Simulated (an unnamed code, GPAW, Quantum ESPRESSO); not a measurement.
# The valence band of W2C as photoemission sees it, part 7 of 8

Wanted: projected DOS of W2C, weighted into photoemission and X-ray emission spectra, at several levels of theory.

unnamed code, Quantum ESPRESSO 7.5 and GPAW 26.7.0; DFT, PBE, plane-wave PAW, default files, scalar-relativistic (the session's first sound run).

So far. Step 5 (The same cell in Quantum ESPRESSO): The run ends at a pressure of -4.41 GPa, with forces up to 0.010 eV/Å. Step 8 (Quantum ESPRESSO: bands): Of the bands kept, 3 cross the Fermi level on this path.

## Step 9: GPAW, plane waves

This step: DFT, PBE, PAW datasets of GPAW, plane waves, scalar-relativistic (GPAW 26.7.0).

GPAW, with its own PAW datasets and plane waves, is a further check on the main run's cell.

Input file run.py:

```python
import json
import numpy as np
from ase import Atoms
from ase.parallel import paropen
from gpaw import GPAW, PW, FermiDirac, Mixer, MixerDif, setup_paths

atoms = Atoms(['W', 'W', 'C'],
              cell=[[3.070046, 0.0, 0.0], [-1.535023, 2.658738, 0.0], [0.0, 0.0, 4.678428]],
              scaled_positions=[[0.666667, 0.333333, 0.253669], [0.333333, 0.666667, 0.746331], [0.0, 0.0, 0.0]],
              pbc=(True, True, True))
params = dict(mode=PW(500),
              xc='PBE',
              kpts={'size': (12, 12, 8), 'gamma': True},
              occupations=FermiDirac(0.05),
              nbands=-10,
              maxiter=200,
              txt='gs.txt')
atoms.calc = calc = GPAW(**params)
atoms.get_potential_energy()
ef = calc.get_fermi_level()
nk, ns = len(calc.get_ibz_k_points()), calc.get_number_of_spins()
out = dict(free=atoms.get_potential_energy(force_consistent=True), ef=ef, nel=calc.get_number_of_electrons(), cell=atoms.cell[:], frac=atoms.get_scaled_positions(wrap=False),
           eig=[[calc.get_eigenvalues(k, s) for k in range(nk)] for s in range(ns)], forces=atoms.get_forces(apply_constraint=False))
dense = calc.fixed_density(kpts={'size': (18, 18, 12), 'gamma': True}, txt='dos.txt')
out['eig_dense'] = [[dense.get_eigenvalues(k, s) for k in range(len(dense.get_ibz_k_points()))] for s in range(ns)]
dos = dense.dos(shift_fermi_level=False)
e = ef + np.arange(-30, 12, 0.05)
out['e'], out['dos'] = e - ef, dos.raw_dos(e, width=0.1)
kpts = [[0.0, 0.0, 0.0], [0.05, 0.0, 0.0], [0.1, 0.0, 0.0], [0.15, 0.0, 0.0], ..., [0.333333, 0.333333, 0.0]]  # list cut here
bands = calc.fixed_density(kpts=kpts, symmetry='off', txt='bands.txt', convergence={'bands': -2})
out['band_e'] = [[bands.get_eigenvalues(k, s) for k in range(len(kpts))] for s in range(ns)]
with paropen('out.json', 'w') as f:
    json.dump(out, f, default=lambda a: a.tolist())
```

Launch:

```sh
$ OMP_NUM_THREADS=1 mpirun -n 2 gpaw python run.py > run.log
```

Numbers of over 12 decimals in the logs are rounded to 6 here.

Output:

```text
__  _  _
 | _ |_)|_||  |
 |__||  | ||/\| - 26.7.0

units:  Angstrom and eV
cores:  2
OpenMP: True

Versions:

Paths:

Git-hashes:

OMP_NUM_THREADS: 1

Environment variables:
  GPAW_CPUPY:          False
  GPAW_DEBUG:          False
  GPAW_MPI_BACKEND:    cgpaw
  GPAW_MPI_OPTIONS:    None
  GPAW_NO_C_EXTENSION: False
  GPAW_NO_GPU_MPI:     False
  GPAW_TRACE:          False
  GPAW_USE_GPUS:       False

Input parameters:
  mode=PW(ecut=500.0),
  kpts=MonkhorstPack(size=(12, 12, 8), gamma=True),
  maxiter=200,
  nbands=-10,
  occupations=Occupations(name='fermi-dirac', width=0.05, fixmagmom=False),
  xc=XC(name='PBE')

Diagonalizing LCAO Hamiltonian
Converting LCAO to pw mode

         W

            W

       C

Atoms  # Å, Bohr magnetons
|   | symbol |         x |        y |        z |    initial magnetic moments |
|---|--------|-----------|----------|----------|-----------------------------|
| 0 |      W |  1.535025 | 0.886245 | 1.186772 | ( 0.0000,  0.0000,  0.0000) |
| 1 |      W | -0.000002 | 1.772493 | 3.491656 | ( 0.0000,  0.0000,  0.0000) |
| 2 |      C |  0.000000 | 0.000000 | 0.000000 | ( 0.0000,  0.0000,  0.0000) |

Unit cell  # Å
| periodic |         x |        y |        z |  lengths |     angles |
|----------|-----------|----------|----------|----------|------------|
|      yes |  3.070046 | 0.000000 | 0.000000 | 3.070046 |  90.000000 |
|      yes | -1.535023 | 2.658738 | 0.000000 | 3.070046 |  90.000000 |
|      yes |  0.000000 | 0.000000 | 4.678428 | 4.678428 | 119.999998 |

Number of symmetries: 2
Symmetry operations  # r_c * U_cc + t_c -> r_c
|   | kind |            matrix            |
|---|------|------------------------------|
| 0 |  E   |  1, 0, 0,  0, 1, 0,  0, 0, 1 |
| 1 |  i   | -1, 0, 0,  0,-1, 0,  0, 0,-1 |

BZ-sampling:
  Number of BZ points: 1152
  Number of IBZ points: 580

  Monkhorst-Pack size: [12, 12, 8]
  Monkhorst-Pack shift: [0.041667, 0.041667, 0.0625]

K-points  # in reciprocal-cell coordinates
|     |                                coordinates |     weight |
|-----|--------------------------------------------|------------|
|   0 | ( -0.00000000,  -0.00000000,   0.00000000) | 0.00086806 |
|   1 | ( -0.00000000,  -0.00000000,   0.12500000) | 0.00173611 |
|   2 | ( -0.00000000,  -0.00000000,   0.25000000) | 0.00173611 |
|   3 | ( -0.00000000,  -0.00000000,   0.37500000) | 0.00173611 |
|   4 | ( -0.00000000,  -0.00000000,   0.50000000) | 0.00086806 |
|   5 | ( -0.00000000,   0.08333333,  -0.37500000) | 0.00173611 |
|   6 | ( -0.00000000,   0.08333333,  -0.25000000) | 0.00173611 |
|   7 | ( -0.00000000,   0.08333333,  -0.12500000) | 0.00173611 |
|   8 | ( -0.00000000,   0.08333333,   0.00000000) | 0.00173611 |
|   9 | ( -0.00000000,   0.08333333,   0.12500000) | 0.00173611 |
| ... |                                            |            |
| 579 | (  0.50000000,   0.50000000,   0.50000000) | 0.00086806 |

Plane wave coefficients: 1002
Cutoff: 500.0 eV

Spin-components: 1 (collinear spins)
Bands:           26
Projectors:      17
Spin-degeneracy: 2
Datatype:        complex128

  Storage: CPU
  Wave functions: 229_939_840 bytes (114_969_920 per core)
  Projectors: 203_408_320 bytes (101_704_160 per core)

Parallelization:
  kpt:    2
  domain: 1
  band:   1

Density:
  Valence electrons: 32.0
  Components: 1
  Grid points: [16 16 25]
  Charge: 0.0  # |e|

Potential:
  Grid points: [16 16 25]

species:
  W:
    name:    Tungsten
    Z:       74.0
    valence: 14
    core:    60
    charge:  0.0  # [|e|]
    file:    W.PBE.gz
    compensation charges:
      type: gauss
      rc: 0.40  # [Å]
      lmax: 2
    cutoffs:
      filter: 2.36  # [Å]
      core: 3.02  # [Å]
    projectors
    | kind |    occ | energy [eV] | rcut [Å] |
    |------|--------|-------------|----------|
    |   5s |  2.000 |     -78.830 |    1.344 |
    |   6s |  2.000 |      -5.697 |    1.344 |
    |   5p |  6.000 |     -43.233 |    1.355 |
    |   6p |  0.000 |      -1.367 |    1.355 |
    |   5d |  4.000 |      -4.494 |    1.228 |
    |    d |        |      22.717 |    1.228 |

    Using partial waves for W as LCAO basis

  C:
    name:    Carbon
    Z:       6.0
    valence: 4
    core:    2
    charge:  0.0  # [|e|]
    file:    C.PBE.gz
    compensation charges:
      type: gauss
      rc: 0.20  # [Å]
      lmax: 2
    cutoffs:
      filter: 1.14  # [Å]
      core: 1.14  # [Å]
    projectors
    | kind |    occ | energy [eV] | rcut [Å] |
    |------|--------|-------------|----------|
    |   2s |  2.000 |     -13.751 |    0.635 |
    |   2p |  2.000 |      -5.284 |    0.635 |
    |    s |        |      13.461 |    0.635 |
    |    p |        |      21.927 |    0.635 |
    |    d |        |       0.000 |    0.635 |

    Using partial waves for C as LCAO basis

Reference energy: -878570.971426  # eV

eigensolver:
  PPCG
  Converge bands: occupied
  niter=2

density mixing:
  MSR1-Mixer
  Pratt-step length: 0.05
  Maximum mixing coefficient: 0.75
  Old densities: 10
  SVD Regularization: 0.005
  Good broyden scale: 1.0
  Trust region scale: 1.0
  Backstep threshold: 4.0
  History deletion threshold: 6.0
  Fourier metric: weight=20.0, sigma=0.015

occupation numbers:
  Fermi-Dirac:
    width: 0.0500  # eV

poisson solver:
  ecut: 4000.0  # eV

xc functional:
  name: PBE with 2 nearest neighbor stencil

convergence criteria:
- Maximum [total energy] change in last 3 cyles: 0.0005 eV / valence electron
- Maximum integral of absolute [dens]ity change: 0.0001 electrons / valence electron
- Maximum integral of absolute [eigenst]ate change: 4e-08 eV^2 / valence electron
maximum number of iterations: 200

SCF iterations
|iter     |      energy | eigst |  dens |
|---------|-------------|-------|-------|
|iter:   1|  -34.145469 | +0.09 |       |
|iter:   2|  -33.559849 | -2.24 | -1.05 |
|iter:   3|  -32.249319 | -1.28 | -1.10 |
|iter:   4|  -32.257662 | -2.72 | -1.74 |
|iter:   5|  -32.265811 | -3.28 | -2.01 |
|iter:   6|  -32.266459c| -4.03 | -2.44 |
|iter:   7|  -32.266483c| -5.73 | -3.39 |
|iter:   8|  -32.266484c| -7.36 | -4.05c|
|iter:   9|  -32.266484c| -8.13c| -4.54c|

Converged in 9 steps
Energy contributions relative to reference atoms: (reference = -878570.971426)

Energy contributions:
  Kinetic:          17.249174
  Coulomb:         -20.885793
  Zero:              0.007740
  External:          0.000000
  Xc:              -28.631093
  Entropy:          -0.013027
  Spinorbit:         0.000000
  ----------------------------
  Free energy:     -32.272998
  Extrapolated:    -32.266484

dipole moment: (-3.046988, -5.277539, -9.286581)  # |e|*Ang

Fermi level: 14.528
Eigenvalues  # (at kpt = [-0.000, -0.000, 0.000])
| band index |      eig [eV] | occ [0-2] |
|------------|---------------|-----------|
|          0 |       -60.112 |     2.000 |
|        ... |               |           |
|         10 |         9.098 |     2.000 |
|         11 |         9.098 |     2.000 |
|         12 |        10.535 |     2.000 |
|         13 |        13.035 |     2.000 |
|         14 |        13.151 |     2.000 |
|         15 |        13.151 |     2.000 |
|         16 |        13.437 |     2.000 |
|         17 |        13.437 |     2.000 |
|         18 |        15.052 |     0.000 |
|         19 |        15.052 |     0.000 |
|         20 |        16.075 |     0.000 |
|         21 |        21.275 |     0.000 |
|         22 |        21.913 |     0.000 |
|         23 |        21.913 |     0.000 |
|         24 |        24.935 |     0.000 |
|         25 |        28.070 |     0.000 |

No gap
No difference between direct/indirect transitions

Forces  # eV/Ang
|        x |        y |        z |
|----------|----------|----------|
| -0.00002 |  0.00001 | -0.04462 |  # W    0
|  0.00002 | -0.00001 |  0.04462 |  # W    1
|  0.00000 |  0.00000 |  0.00000 |  # C    2

  Forces:   0.777  #

Max RSS: 1066.441  # MiB
```

This step gave:

```yaml
free_energy: -32.27 eV
fermi_energy: 14.53 eV
dos_at_the_fermi_level: 1.675 states/eV/cell
```

The electronic bands at the labelled points (eV, zero at the Fermi level; # counts the bands kept):

```tsv
point	#4	#5	#6	#7	#8	#9	#10	#11
Γ	-3.99	-1.49	-1.38	-1.38	-1.09	-1.09	0.52	0.52
M	-5.44	-3.44	-1.78	1.35	2.21	2.55	3.00	3.15
K	-4.28	-3.54	-3.54	0.91	0.91	2.21	2.24	2.24
Γ	-3.99	-1.49	-1.38	-1.38	-1.09	-1.09	0.52	0.52
A	-3.26	-2.82	-2.32	-2.32	1.01	1.01	1.60	1.60
L	-4.12	-2.66	-2.47	-0.49	0.24	1.98	2.53	2.81
H	-3.08	-2.77	-2.77	-0.47	0.48	0.48	3.33	3.33
A	-3.26	-2.82	-2.32	-2.32	1.01	1.01	1.60	1.60
jump to L	-4.12	-2.66	-2.47	-0.49	0.24	1.98	2.53	2.81
M	-5.44	-3.44	-1.78	1.35	2.21	2.55	3.00	3.15
jump to H	-3.08	-2.77	-2.77	-0.47	0.48	0.48	3.33	3.33
K	-4.28	-3.54	-3.54	0.91	0.91	2.21	2.24	2.24
```

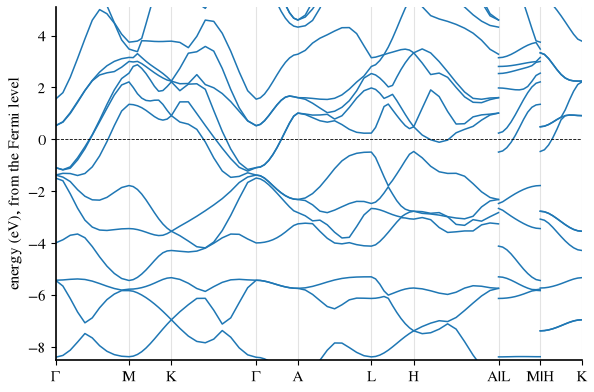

Electronic bands along the path.

The DOS has structure finer than the step of the table below, so its rows give means over 1 eV, whole bins alone (the curve runs from -15.7 to 7.9 eV). Peaks (eV: height): -12.8: 2.94, -7.7: 1.99, -5.8: 3.91, -3.7: 3.29, 0.5: 2.48, 1.8: 3.54, 2.5: 2.92.

The DOS by E, zero at the Fermi level; means over each step:

```tsv
E (eV)	DOS (states/eV/cell)
-15	0.00955
-14	0.463
-13	1.52
-12	0.00515
-11	0
-10	0
-9	0.0933
-8	1.60
-7	1.06
-6	2.86
-5	0.810
-4	2.07
-3	2.32
-2	1.53
-1	1.07
0	1.55
1	2.32
2	2.91
3	1.92
4	1.63
5	1.21
6	1.33
7	1.55
```

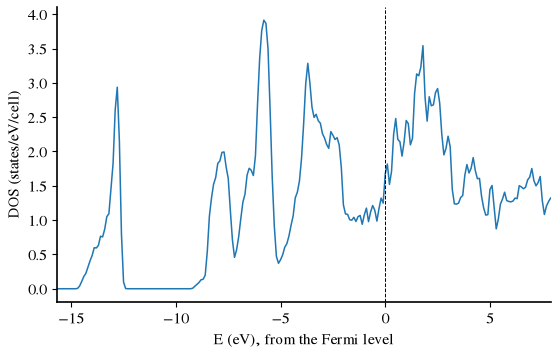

DOS, plotted against E.

## Step 10: Cross-check between programs

Same cell, functional and SCF mesh; potentials, basis and cutoffs are each program's own. Levels count from each run's own zero.

```tsv
quantity	unnamed code	QE	GPAW
```

[end of part 7 of 8]

[Logs are printed without paths, hosts, clocks, repeated set-up lines and the standing remarks that a program may print on its own settings, such as how far it seeks lower states.]

[Hosts, paths, dates, database ids (printed as entryN), source tags and the programs' standing remarks are cut or masked in the printed files.]

[Maps of the electrostatic potential energy from the unnamed code leave out the sawtooth potential of an applied field or a dipole correction, so their vacuum need not be flat; work functions include it.]

[Peak lists hold at most the 14 tallest peaks of each spectrum; further lines can be left out.]
